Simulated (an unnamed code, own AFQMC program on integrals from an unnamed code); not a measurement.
# ZrF (quartet): AFQMC on the coupled-cluster ladder at distance Zr1–F2 = 1.497 Å, def2-SVP, part 2 of 2

unnamed code, Gaussian basis, and an in-house AFQMC program on its integrals; all values are calculated; def2-SVP, frozen cores.

### 9 CCSDT(Q) on UHF

Contents of in.yaml:

```yaml
crystal:
  periodic: [false, false, false]
  atoms:
    - {symbol: Zr, position_ang: [0.000000, 0.000000, 0.000000]}
    - {symbol: F, position_ang: [0.000000, 0.000000, 1.497000]}
basis:
  gaussian: {orbitals: def2-SVP}
magnetization: {spin_polarized: true, initial_magnetization: 3}
correlation: {method: ccsdt_q, electrons: outside_noble_gas}
```

Run with:

```bash
$ dft run in.yaml --threads 1 --pin off --events-out ev --progress --plain --max-ram 1382MiB
```

What it wrote:

```text
Functional definition: HF
  name "HF"
  cite "Fock, Z. Phys. 61, 126 (1930) doi:10.1007/BF01340294"
  parent pbe
  exchange = exact_x
  correlation = 0
784 factors; integrals over basis functions are off by at most 1.6e-7 eV
mean field evaluation 1: about -3963.6123 eV, gradient 1.6e1 eV
mean field evaluation 2: about -3963.6832 eV, gradient 1.6e1 eV
mean field evaluation 4: about -3965.0038 eV, gradient 3.1e0 eV
mean field evaluation 8: about -3965.1468 eV, gradient 9.8e-2 eV
mean field evaluation 16: about -3964.2127 eV, gradient 4.6e0 eV
mean field evaluation 32: about -3964.8666 eV, gradient 1.3e0 eV
mean field evaluation 64: about -3963.8088 eV, gradient 6.8e-2 eV
mean field evaluation 96: about -3964.5906 eV, gradient 2.3e-2 eV
mean field evaluation 128: about -3965.1434 eV, gradient 1.3e-1 eV
mean field evaluation 160: about -3965.1438 eV, gradient 4.2e-1 eV
mean field evaluation 192: about -3964.5922 eV, gradient 1.8e-5 eV
mean field evaluation 224: about -3964.5890 eV, gradient 3.5e-2 eV
mean field evaluation 256: about -3962.7024 eV, gradient 1.4e-1 eV
mean field evaluation 288: about -3962.7125 eV, gradient 2.4e-2 eV
mean field evaluation 320: about -3961.6268 eV, gradient 5.8e-4 eV
mean field evaluation 352: about -3961.1531 eV, gradient 6.9e0 eV
mean field evaluation 384: about -3962.3809 eV, gradient 2.1e0 eV
mean field evaluation 416: about -3961.7567 eV, gradient 2.3e-2 eV
mean field evaluation 448: about -3960.9479 eV, gradient 1.8e1 eV
mean field evaluation 480: about -3964.5922 eV, gradient 3.5e-4 eV
mean field evaluation 512: about -3964.5891 eV, gradient 9.6e-3 eV
mean field evaluation 544: about -3963.7933 eV, gradient 4.3e-2 eV
mean field evaluation 576: about -3962.0887 eV, gradient 1.3e1 eV
mean field evaluation 608: about -3962.7125 eV, gradient 7.4e-3 eV
mean field evaluation 640: about -3963.0166 eV, gradient 9.2e-1 eV
mean field evaluation 672: about -3962.8140 eV, gradient 3.5e0 eV
mean field evaluation 704: about -3961.6268 eV, gradient 1.7e-2 eV
mean field evaluation 736: about -3961.7565 eV, gradient 5.7e-2 eV
mean field evaluation 768: about -3962.5462 eV, gradient 3.0e0 eV
mean field evaluation 800: about -3965.1766 eV, gradient 4.3e-1 eV
mean field evaluation 832: about -3964.5891 eV, gradient 4.9e-4 eV
mean field evaluation 864: about -3964.5922 eV, gradient 3.8e-3 eV
mean field evaluation 896: about -3963.7928 eV, gradient 1.0e-1 eV
mean field evaluation 928: about -3962.7134 eV, gradient 1.5e-1 eV
mean field evaluation 960: about -3962.9812 eV, gradient 8.3e-1 eV
mean field evaluation 992: about -3962.9132 eV, gradient 2.0e-3 eV
mean field evaluation 1024: about -3962.3539 eV, gradient 2.5e-1 eV
mean field evaluation 1056: about -3962.7125 eV, gradient 2.6e-2 eV
mean field evaluation 1088: about -3961.5363 eV, gradient 5.9e-3 eV
mean field evaluation 1120: about -3961.7346 eV, gradient 5.4e-1 eV
mean field evaluation 1152: about -3961.4901 eV, gradient 1.2e1 eV
mean field evaluation 1184: about -3964.2225 eV, gradient 6.1e0 eV
mean field evaluation 1216: about -3964.5922 eV, gradient 1.2e-3 eV
mean field evaluation 1248: about -3963.7933 eV, gradient 5.5e-3 eV
mean field evaluation 1280: about -3962.5612 eV, gradient 1.6e0 eV
mean field evaluation 1312: about -3963.4458 eV, gradient 3.7e0 eV
mean field evaluation 1344: about -3962.5620 eV, gradient 5.4e-2 eV
mean field evaluation 1376: about -3963.2744 eV, gradient 3.5e0 eV
mean field -3965.14701358 eV, -145.7164650758 hartree, gradient 9.8e-6 eV, S^2 3.756025; 25 other end points of the search recorded, 0 dependent functions left out
determinant -3965.14701358 eV, -145.7164650758 hartree, with singles and doubles -3971.70465808 eV, -145.9574540664 hartree
determinant -3964.59222026 eV, -145.6960767973 hartree, with singles and doubles -3970.96545762 eV, -145.9302889503 hartree
determinant -3964.58908490 eV, -145.6959615751 hartree, with singles and doubles -3970.96626754 eV, -145.9303187145 hartree
determinant -3963.79334089 eV, -145.6667185222 hartree, with singles and doubles -3970.11749339 eV, -145.8991268400 hartree
determinant -3962.91317713 eV, -145.6343731006 hartree, with singles and doubles -3969.40936809 eV, -145.8731037149 hartree
determinant -3962.71311662 eV, -145.6270210122 hartree, with singles and doubles -3969.15507456 eV, -145.8637586003 hartree
determinant -3962.71254131 eV, -145.6269998702 hartree, with singles and doubles -3969.16596577 eV, -145.8641588446 hartree
determinant -3962.57159862 eV, -145.6218203219 hartree, with singles and doubles -3969.12109678 eV, -145.8625099397 hartree
determinant -3962.56231316 eV, -145.6214790873 hartree, with singles and doubles -3969.12059315 eV, -145.8624914317 hartree
determinant -3962.35309122 eV, -145.6137903228 hartree, with singles and doubles -3968.81343399 eV, -145.8512035409 hartree
determinant -3961.75983436 eV, -145.5919885355 hartree, with singles and doubles -3968.26549426 eV, -145.8310671272 hartree
determinant -3961.75674717 eV, -145.5918750834 hartree, with singles and doubles -3968.29823125 eV, -145.8322701893 hartree
5 core orbitals not correlated: weight in the atoms' cores, before any rotation towards them, 0.509 or more for the frozen orbitals, at most 0.444 for the correlated occupied ones
reference -3965.14701358 eV, -145.7164650758 hartree; 7, 4 occupied and 33, 36 virtual orbitals, 784 factors
second order -6.48418958 eV of doubles, -0.00000000 eV of singles
cycle   1  -6.31253855 eV  change    1.7e-1 eV  update   9.0e-2
cycle   2  -6.57164025 eV  change   -2.6e-1 eV  update   5.8e-2
cycle   3  -6.72164773 eV  change   -1.5e-1 eV  update   2.2e-2
cycle   4  -6.72640404 eV  change   -4.8e-3 eV  update   1.1e-2
cycle   5  -6.71298838 eV  change    1.3e-2 eV  update   7.4e-3
cycle   6  -6.71887322 eV  change   -5.9e-3 eV  update   4.7e-3
cycle   7  -6.72475664 eV  change   -5.9e-3 eV  update   3.1e-3
cycle   8  -6.72449535 eV  change    2.6e-4 eV  update   2.1e-3
cycle   9  -6.72432362 eV  change    1.7e-4 eV  update   1.0e-3
cycle  10  -6.72542557 eV  change   -1.1e-3 eV  update   4.4e-4
cycle  11  -6.72514414 eV  change    2.8e-4 eV  update   1.5e-4
cycle  12  -6.72513400 eV  change    1.0e-5 eV  update   7.9e-5
cycle  13  -6.72517154 eV  change   -3.8e-5 eV  update   4.4e-5
cycle  14  -6.72517174 eV  change   -2.0e-7 eV  update   1.9e-5
cycle  15  -6.72516067 eV  change    1.1e-5 eV  update   1.1e-5
cycle  16  -6.72516496 eV  change   -4.3e-6 eV  update   6.2e-6
cycle  17  -6.72516667 eV  change   -1.7e-6 eV  update   3.2e-6
cycle  18  -6.72516484 eV  change    1.8e-6 eV  update   1.9e-6
cycle  19  -6.72516490 eV  change   -6.3e-8 eV  update   1.1e-6
perturbative correction -0.00891860 eV, -0.0003277527 hartree
Total energy: -3971.88109708 eV, -145.9639380800 hartree
```

It took 23 s on 1 thread of Intel Xeon 6975P-C (Granite Rapids), shared host; peak memory 0.39 GiB.

From the report: ⟨S²⟩ of the determinant 3.756 (pure quartet: 3.75); correlation -6.7341 eV; T1 0.019; largest double amplitude 0.07.

### 10 Phaseless AFQMC, CISD trial on UHF

It reads the integrals that the CCSD(T) run on this determinant wrote.

Run with:

```bash
$ afqmc ham --method phaseless --trial cisd --walkers 60 --populations 1 --least-time 40 --time-step 0.005 --steps-per-block 50 --equilibration-blocks 40 --max-blocks 300 --target-error 0.0004 --factor-cut 1e-05 --start spin_pure --seed 9708 --release-times 0.24,0.6,1.2,2,3,4.2 --release-step 0.04 --release-every 4 --taylor-order 6
```

What it wrote:

```text
orbitals 40  electrons 7 4  factors 328 of 456
reference energy -145.71646035 Eh
CCSD correlation -0.24113745 Eh in 13 cycles, weight of the determinant in the CISD state 0.9221
energy of the start -145.957573 Eh
 block  time / (1/Eh)  mean weight  energy / Eh
     1     0.250  1.0003  -145.957424
     2     0.500  0.9996  -145.959051
     3     0.750  0.9983  -145.962285
     4     1.000  1.0024  -145.963936
     5     1.250  0.9983  -145.964367
     6     1.500  1.0007  -145.966226
     7     1.750  0.9989  -145.961160
     8     2.000  0.9989  -145.965251
     9     2.250  1.0013  -145.969268
    10     2.500  0.9998  -145.962277
    13     3.250  0.9991  -145.956737
    19     4.750  1.0011  -145.980348
    25     6.250  0.9999  -145.958654
    31     7.750  1.0047  -145.966043
    37     9.250  0.9963  -145.988293
    43    10.750  1.0003  -145.967344
    49    12.250  1.0009  -145.958767
    55    13.750  0.9998  -145.960148
    61    15.250  1.0041  -145.964036
    67    16.750  1.0016  -145.971576
    73    18.250  0.9999  -145.963582
    79    19.750  0.9970  -145.970802
    85    21.250  0.9995  -145.958708
    91    22.750  0.9948  -145.963874
    97    24.250  1.0000  -145.970142
   103    25.750  0.9994  -145.965186
   109    27.250  1.0017  -145.964309
   115    28.750  0.9984  -145.966190
   121    30.250  0.9993  -145.963273
   127    31.750  0.9999  -145.968109
   133    33.250  0.9992  -145.962389
   139    34.750  0.9975  -145.965918
   145    36.250  0.9990  -145.970056
   151    37.750  0.9992  -145.965309
   157    39.250  1.0013  -145.947432
   163    40.750  0.9976  -145.964363
   169    42.250  0.9998  -145.973510
   175    43.750  1.0028  -145.958239
   181    45.250  1.0021  -145.972186
   187    46.750  1.0007  -145.964452
   193    48.250  0.9994  -145.959195
   199    49.750  1.0007  -145.964183
   205    51.250  1.0001  -145.959203
   211    52.750  1.0007  -145.964669
   217    54.250  1.0022  -145.962674
   223    55.750  1.0000  -145.959216
   229    57.250  1.0012  -145.959678
   235    58.750  1.0002  -145.959369
blocks merged  error / Eh  count
     1  0.000331  200
     2  0.000356  100
     4  0.000400  50
     8  0.000362  25
    16  0.000249  12
released: time / (1/Eh)  energy / Eh  error  mean overlap
  0.24  -145.961885  0.000426  1.0063
  0.60  -145.963246  0.000545  1.0030
  1.20  -145.963506  0.000731  0.9889
  2.00  -145.964120  0.000945  0.9803
  3.00  -145.966463  0.001230  0.9050
  4.20  -145.964259  0.001156  0.9492
energy -145.962567 +/- 0.000400 Eh
```

Hardware: 1 thread of Intel Xeon 6975P-C (Granite Rapids), shared host.

Energy -3971.8438 ± 0.0109 eV. Caveats: constraint bias not in the error.

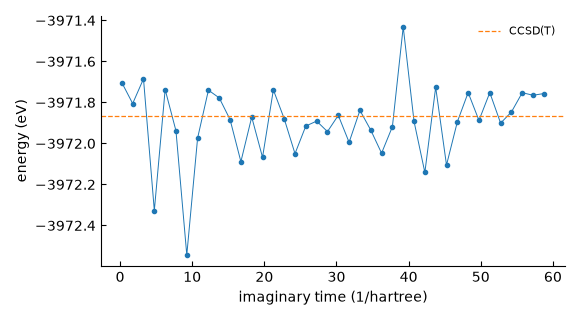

Block energies along the walk.

### 11 All levels side by side

On the UHF determinant, counted from CCSDT(Q) (a yardstick, not exact):

```csv
level,energy (eV),from CCSDT(Q) (kcal/mol),statistical error (kcal/mol)
HF,-3965.1469,+155.29,
MP2,-3971.6310,+5.77,
CCSD,-3971.7086,+3.98,
CCSD(T),-3971.8639,+0.40,
CCSDT(Q),-3971.8811,0.00,
"Phaseless AFQMC, CISD trial, step 0.005, 60 walkers",-3971.8438,+0.86,0.25
```

The functionals' totals stand on their own zeros and serve differences with other points: PBE -3987.485 eV; r2SCAN -3989.110 eV; PBE0 -3986.817 eV; B3LYP -3989.925 eV; wB97M-V -3986.420 eV; B2PLYP -3982.985 eV.

### 12 Summary of results

The summary covers parts 1 to 2.

| quantity | value |
| --- | --- |
| CCSD(T) on UHF from CCSDT(Q) | +0.40 kcal/mol |
| Phaseless AFQMC, CISD trial on UHF from CCSDT(Q) | +0.86 ± 0.25 kcal/mol |

What this shows: On UHF the phaseless walk with the CISD trial lies +0.86 kcal/mol from CCSDT(Q), 3 times its error bar. Error bars are statistical and leave out the constraint, the time step and what remains of the start. Zr carries a core potential, and spin-orbit coupling is left out.
